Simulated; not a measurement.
Phonon calculation of SrAlSiH (part 1 of 2)

System: SrAlSiH (P3m1, 4 atoms in the cell).
Method: DFT, PBEsol, all-electron LAPW, scalar-relativistic; harmonic phonons by finite displacements, no spin polarisation.

The structure derives from a Materials Project entry. It belongs to a series of runs on one base structure; here: volume scaled by 0.985. Figures and captions count atoms from 1; the log counts them from 0 in places.

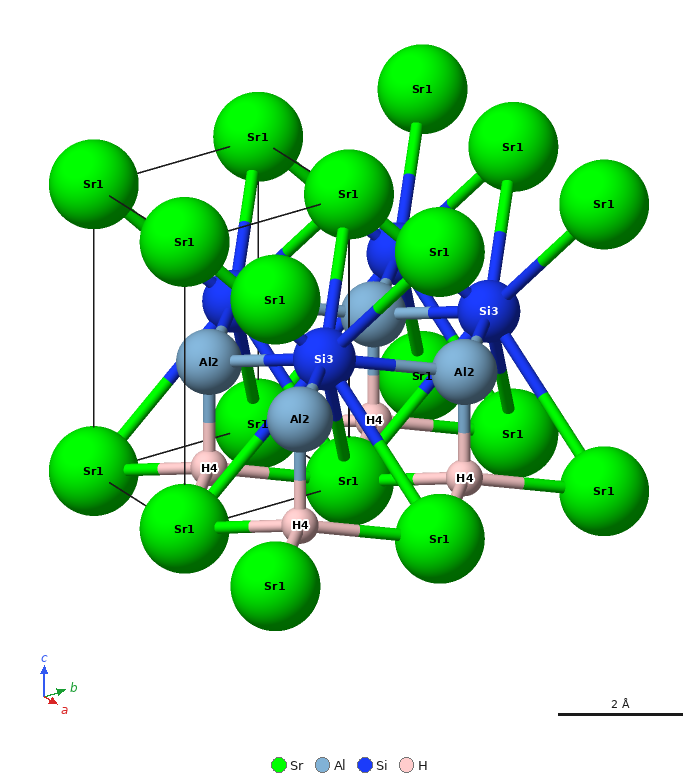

*The structure as given in the input (ball-and-stick view of the cell of the calculation, repeated 2 × 2 × 1, seen slightly off an axis; atoms are numbered from 1 in the order of the input). An atom can appear more than once, as a periodic image.*

Key numbers

- outcome: converged
- space group (tolerance 0.01 Å): P3m1 (156)
- electrons in bands (core shells apart): 52
- free energy: −100957.1489 eV
- Fermi energy: 8.809 eV
- gap on the k-point mesh: 0.50 eV
- largest force (length of the vector): 0.004 eV/Å
- hardware: 1 thread of Arm Neoverse V1, 24 GiB of memory available, shared host
- wall time: 7 min
- peak memory: 0.47 GiB

Input
```yaml
crystal:
  lattice:
    - [4.18500981647, 0.0, 0.0]
    - [-2.09250490824, 3.62432481615, 0.0]
    - [0.0, 0.0, 4.77596818363]
  atoms:
    - { symbol: Sr, position: [0.0, 0.0, 0.006002511231] }
    - { symbol: Al, position: [0.666666666667, 0.333333333333, 0.465602094583] }
    - { symbol: Si, position: [0.333333333333, 0.666666666667, 0.554625781714] }
    - { symbol: H, position: [0.666666666667, 0.333333333333, 0.096769612472] }
kpoints:
  mp_grid: { grid: [6, 6, 4] }
scf:
  occupations: { method: fixed }
hamiltonian:
  xc: pbesol
  pseudopotentials: { kind: all_electron, lapw: { basis_error: 0.0005 } }
phonons:
  supercell: [1, 1, 1]
```

Launch command:
```bash
dft run input.yaml --threads 1 --pin off --max-ram 3072MiB --backend cpu --events-out ev --progress --plain --runs-dir out
```

The program's output
```
LAPW: plane waves up to 9.397 Å⁻¹, error target 5.0e-4 eV per atom; small_component_spin mean_spin; H in spheres of 0.643 Å, 1 of its electrons in bands, Dirac shells []; Al in spheres of 1.066 Å, 11 of its electrons in bands, Dirac shells []; Si in spheres of 1.147 Å, 12 of its electrons in bands, Dirac shells []; Sr in spheres of 1.147 Å, 28 of its electrons in bands, Dirac shells [] (how accurate: hamiltonian.pseudopotentials.lapw.basis_error, Limitations)
Engine: dft, aarch64-unknown-linux-gnu
Pseudopotentials: kind: all_electron
Pseudopotential: Sr, LAPW, valence charge 28, lapw/all_electron/scalar/gaussian/Sr, Koelling and Harmon's equation, gaussian nucleus
Pseudopotential: Al, LAPW, valence charge 11, lapw/all_electron/scalar/gaussian/Al, Koelling and Harmon's equation, gaussian nucleus
Pseudopotential: Si, LAPW, valence charge 12, lapw/all_electron/scalar/gaussian/Si, Koelling and Harmon's equation, gaussian nucleus
Pseudopotential: H, LAPW, valence charge 1, lapw/all_electron/scalar/gaussian/H, Koelling and Harmon's equation, gaussian nucleus
Functional definition: PBEsol
  exchange = pbesol_x
  correlation = pbesol_c
davidson cushion auto → on  (no smearing: the cushion is to keep the highest requested band from converging to the state above it; pin scf.eigensolver.cushion to override)
Crystal: 4 atoms, lattice volume = 72.441 Å³
Basis set: ecut = 336.40649960332235 eV, 1023 PW (Γ), exchange–correlation at level 2
Bands: 32, of which v1, the nominal top of the filled ones, is band 26 counted from 1 (25 counted from 0)
Symmetry: 6 space group operations
k-points: 24 of 144 (time reversal used)
Non-local potential: Sr, projectors of the file, none
Non-local potential: Al, projectors of the file, none
Non-local potential: Si, projectors of the file, none
Non-local potential: H, projectors of the file, none
Initial density: superposition of atomic densities (chi_scale 0.1, normalization cell, long waves kept (reshape's long-wave potential 0.00 eV rms))
Initial wavefunctions: plane waves of lowest kinetic energy (no species holds an atomic orbital)
Functional: x = pbesol(κ = 0.804, μ = 0.12345679012345678), c = pbesol(β = 0.046)
iter 1 solved again at ethr=2.61e-3 eV; its pass at ethr=1.00e-1 eV (dr2=1.36e0 eV) is discarded
SCF iter   1: F=—  HF=-100957.642938 eV  |F-HF|=—  |Δ(HF+E_count)|=         —  Δρ=3.84e-2  dr2=1.36e0  ethr=2.61e-3  ⟨swp⟩=2.0  Hψ=5054  notcnv=0
preconditioner: auto → Resta (q_TF=auto, 2.582 Å⁻¹)  ε∞=2.9  [insulator: Δε(μ)=1.071 eV  Ē_g=12.598 eV  n_scr=20 (ndim 8)  ℏωp=17.5 eV  f_vac=0.000  ε∞_Penn≈2.9]
SCF iter   2: F=—  HF=-100957.250261 eV  |F-HF|=—  |Δ(HF+E_count)|=   3.93e-1  Δρ=1.92e-2  dr2=3.40e-1  ethr=2.61e-3  ⟨swp⟩=3.0  Hψ=2248  notcnv=0
iter 3 solved again at ethr=1.36e-5 eV; its pass at ethr=6.55e-4 eV (dr2=7.07e-3 eV) is discarded
SCF iter   3: F=—  HF=-100957.148014 eV  |F-HF|=—  |Δ(HF+E_count)|=   1.02e-1  Δρ=2.93e-3  dr2=7.04e-3  ethr=1.36e-5  ⟨swp⟩=2.4  Hψ=4094  notcnv=0
SCF iter   4: F=—  HF=-100957.149262 eV  |F-HF|=—  |Δ(HF+E_count)|=         —  Δρ=6.57e-4  dr2=3.93e-4  ethr=1.35e-5  ⟨swp⟩=3.0  Hψ=2359  notcnv=0
the basis was enlarged: its passes take 271.2 KiB over the memory plan, 1 of 1 planned eigensolver slots
SCF iter   5: F=—  HF=-100957.148908 eV  |F-HF|=—  |Δ(HF+E_count)|=   3.54e-4  Δρ=2.13e-4  dr2=3.58e-5  ethr=7.55e-7  ⟨swp⟩=3.0  Hψ=2389  notcnv=0
SCF iter   6: F=—  HF=-100957.148924 eV  |F-HF|=—  |Δ(HF+E_count)|=   1.57e-5  Δρ=6.30e-5  dr2=3.14e-6  ethr=6.89e-8  ⟨swp⟩=3.0  Hψ=2435  notcnv=0
SCF iter   7: F=—  HF=-100957.148922 eV  |F-HF|=—  |Δ(HF+E_count)|=   1.67e-6  Δρ=1.93e-5  dr2=3.12e-7  ethr=6.03e-9  ⟨swp⟩=3.0  Hψ=2374  notcnv=0
SCF iter   8: F=—  HF=-100957.148922 eV  |F-HF|=—  |Δ(HF+E_count)|=   3.71e-9  Δρ=3.79e-6  dr2=1.30e-8  ethr=5.99e-10  ⟨swp⟩=3.0  Hψ=2412  notcnv=0
SCF iter   9: F=-100957.148922 eV  HF=-100957.148922 eV  |F-HF|=3.64e-10  |Δ(HF+E_count)|=  7.28e-10  Δρ=9.79e-7  dr2=9.34e-10  ethr=2.49e-11  ⟨swp⟩=3.0  Hψ=2407  notcnv=0
SCF 1 converged in 9 iterations: F = -100957.148922 eV  dr2 = 9.34e-10
Symmetry: 2 space group operations
k-points: 47 of 144 (time reversal used)
Initial density: handed on by an earlier stage of this run
Initial wavefunctions: plane waves of lowest kinetic energy (no species holds an atomic orbital; no wavefunctions were taken with the density)
iter 1 solved again at ethr=1.98e-7 eV; its pass at ethr=1.00e-1 eV (dr2=1.03e-4 eV) is discarded
SCF iter   1: F=—  HF=-100957.148728 eV  |F-HF|=—  |Δ(HF+E_count)|=         —  Δρ=1.81e-4  dr2=6.87e-5  ethr=1.98e-7  ⟨swp⟩=4.6  Hψ=12623  notcnv=0
preconditioner: auto → Resta (q_TF=auto, 2.582 Å⁻¹)  ε∞=2.9  [insulator: Δε(μ)=0.514 eV  Ē_g=12.587 eV  n_scr=20 (ndim 8)  ℏωp=17.5 eV  f_vac=0.000  ε∞_Penn≈2.9]
SCF iter   2: F=—  HF=-100957.148711 eV  |F-HF|=—  |Δ(HF+E_count)|=   1.70e-5  Δρ=7.99e-5  dr2=1.07e-5  ethr=1.32e-7  ⟨swp⟩=3.0  Hψ=4645  notcnv=0
iter 3 solved again at ethr=4.64e-10 eV; its pass at ethr=2.05e-8 eV (dr2=2.41e-7 eV) is discarded
SCF iter   3: F=—  HF=-100957.148709 eV  |F-HF|=—  |Δ(HF+E_count)|=   2.60e-6  Δρ=1.63e-5  dr2=2.41e-7  ethr=4.64e-10  ⟨swp⟩=2.0  Hψ=8108  notcnv=0
SCF iter   4: F=—  HF=-100957.148709 eV  |F-HF|=—  |Δ(HF+E_count)|=   4.69e-9  Δρ=3.47e-6  dr2=8.98e-9  ethr=4.64e-10  ⟨swp⟩=3.0  Hψ=4768  notcnv=0
SCF iter   5: F=-100957.148709 eV  HF=-100957.148709 eV  |F-HF|=7.28e-11  |Δ(HF+E_count)|=   3.20e-9  Δρ=9.78e-7  dr2=6.46e-10  ethr=1.73e-11  ⟨swp⟩=3.0  Hψ=4634  notcnv=0
SCF 2 converged in 5 iterations: F = -100957.148709 eV  dr2 = 6.46e-10
iter 1 solved again at ethr=2.26e-7 eV; its pass at ethr=1.00e-1 eV (dr2=1.18e-4 eV) is discarded
SCF iter   1: F=—  HF=-100957.148740 eV  |F-HF|=—  |Δ(HF+E_count)|=         —  Δρ=1.81e-4  dr2=6.85e-5  ethr=2.26e-7  ⟨swp⟩=4.5  Hψ=12583  notcnv=0
preconditioner: auto → Resta (q_TF=auto, 2.582 Å⁻¹)  ε∞=2.9  [insulator: Δε(μ)=0.476 eV  Ē_g=12.586 eV  n_scr=20 (ndim 8)  ℏωp=17.5 eV  f_vac=0.000  ε∞_Penn≈2.9]
SCF iter   2: F=—  HF=-100957.148723 eV  |F-HF|=—  |Δ(HF+E_count)|=   1.69e-5  Δρ=8.00e-5  dr2=1.07e-5  ethr=1.32e-7  ⟨swp⟩=3.0  Hψ=4645  notcnv=0
iter 3 solved again at ethr=4.58e-10 eV; its pass at ethr=2.06e-8 eV (dr2=2.38e-7 eV) is discarded
SCF iter   3: F=—  HF=-100957.148720 eV  |F-HF|=—  |Δ(HF+E_count)|=   2.60e-6  Δρ=1.62e-5  dr2=2.38e-7  ethr=4.58e-10  ⟨swp⟩=2.0  Hψ=8106  notcnv=0
SCF iter   4: F=—  HF=-100957.148720 eV  |F-HF|=—  |Δ(HF+E_count)|=   1.16e-9  Δρ=3.25e-6  dr2=7.53e-9  ethr=4.58e-10  ⟨swp⟩=3.0  Hψ=4770  notcnv=0
SCF iter   5: F=-100957.148720 eV  HF=-100957.148720 eV  |F-HF|=1.60e-10  |Δ(HF+E_count)|=   1.19e-9  Δρ=8.63e-7  dr2=5.15e-10  ethr=1.45e-11  ⟨swp⟩=3.0  Hψ=4629  notcnv=0
SCF 3 converged in 5 iterations: F = -100957.148720 eV  dr2 = 5.15e-10
iter 1 solved again at ethr=1.04e-6 eV; its pass at ethr=1.00e-1 eV (dr2=5.42e-4 eV) is discarded
SCF iter   1: F=—  HF=-100957.148698 eV  |F-HF|=—  |Δ(HF+E_count)|=         —  Δρ=5.38e-4  dr2=4.95e-4  ethr=1.04e-6  ⟨swp⟩=4.2  Hψ=11887  notcnv=0
preconditioner: auto → Resta (q_TF=auto, 2.582 Å⁻¹)  ε∞=2.9  [insulator: Δε(μ)=0.485 eV  Ē_g=12.585 eV  n_scr=20 (ndim 8)  ℏωp=17.5 eV  f_vac=0.000  ε∞_Penn≈2.9]
SCF iter   2: F=—  HF=-100957.148554 eV  |F-HF|=—  |Δ(HF+E_count)|=   1.44e-4  Δρ=2.41e-4  dr2=9.02e-5  ethr=9.52e-7  ⟨swp⟩=3.0  Hψ=4544  notcnv=0
iter 3 solved again at ethr=2.27e-9 eV; its pass at ethr=1.73e-7 eV (dr2=1.18e-6 eV) is discarded
SCF iter   3: F=—  HF=-100957.148525 eV  |F-HF|=—  |Δ(HF+E_count)|=   2.96e-5  Δρ=3.95e-5  dr2=1.19e-6  ethr=2.27e-9  ⟨swp⟩=2.1  Hψ=8117  notcnv=0
SCF iter   4: F=—  HF=-100957.148525 eV  |F-HF|=—  |Δ(HF+E_count)|=   9.87e-8  Δρ=7.36e-6  dr2=4.05e-8  ethr=2.27e-9  ⟨swp⟩=3.0  Hψ=4451  notcnv=0
SCF iter   5: F=—  HF=-100957.148525 eV  |F-HF|=—  |Δ(HF+E_count)|=   3.43e-9  Δρ=2.05e-6  dr2=3.27e-9  ethr=7.79e-11  ⟨swp⟩=3.0  Hψ=4574  notcnv=0
SCF iter   6: F=-100957.148525 eV  HF=-100957.148525 eV  |F-HF|=5.82e-11  |Δ(HF+E_count)|=  4.37e-10  Δρ=3.21e-7  dr2=9.47e-11  ethr=7.00e-12 (applied; sched 6.29e-12)  ⟨swp⟩=3.0  Hψ=4624  notcnv=0
SCF 4 converged in 6 iterations: F = -100957.148525 eV  dr2 = 9.47e-11
iter 1 solved again at ethr=1.01e-6 eV; its pass at ethr=1.00e-1 eV (dr2=5.26e-4 eV) is discarded
SCF iter   1: F=—  HF=-100957.148701 eV  |F-HF|=—  |Δ(HF+E_count)|=         —  Δρ=5.36e-4  dr2=4.92e-4  ethr=1.01e-6  ⟨swp⟩=4.2  Hψ=11908  notcnv=0
preconditioner: auto → Resta (q_TF=auto, 2.582 Å⁻¹)  ε∞=2.9  [insulator: Δε(μ)=0.508 eV  Ē_g=12.588 eV  n_scr=20 (ndim 8)  ℏωp=17.5 eV  f_vac=0.000  ε∞_Penn≈2.9]
SCF iter   2: F=—  HF=-100957.148557 eV  |F-HF|=—  |Δ(HF+E_count)|=   1.43e-4  Δρ=2.40e-4  dr2=8.99e-5  ethr=9.47e-7  ⟨swp⟩=3.0  Hψ=4546  notcnv=0
iter 3 solved again at ethr=2.27e-9 eV; its pass at ethr=1.73e-7 eV (dr2=1.18e-6 eV) is discarded
SCF iter   3: F=—  HF=-100957.148528 eV  |F-HF|=—  |Δ(HF+E_count)|=   2.95e-5  Δρ=3.95e-5  dr2=1.19e-6  ethr=2.27e-9  ⟨swp⟩=2.1  Hψ=8116  notcnv=0
SCF iter   4: F=—  HF=-100957.148528 eV  |F-HF|=—  |Δ(HF+E_count)|=   8.88e-8  Δρ=7.33e-6  dr2=3.99e-8  ethr=2.27e-9  ⟨swp⟩=3.0  Hψ=4454  notcnv=0
SCF iter   5: F=—  HF=-100957.148528 eV  |F-HF|=—  |Δ(HF+E_count)|=   9.74e-9  Δρ=2.15e-6  dr2=3.50e-9  ethr=7.66e-11  ⟨swp⟩=3.0  Hψ=4573  notcnv=0
SCF iter   6: F=-100957.148528 eV  HF=-100957.148528 eV  |F-HF|=2.33e-10  |Δ(HF+E_count)|=   2.56e-9  Δρ=4.59e-7  dr2=1.90e-10  ethr=6.92e-12 (applied; sched 6.73e-12)  ⟨swp⟩=3.0  Hψ=4561  notcnv=0
SCF 5 converged in 6 iterations: F = -100957.148528 eV  dr2 = 1.90e-10
iter 1 solved again at ethr=1.91e-7 eV; its pass at ethr=1.00e-1 eV (dr2=9.93e-5 eV) is discarded
```
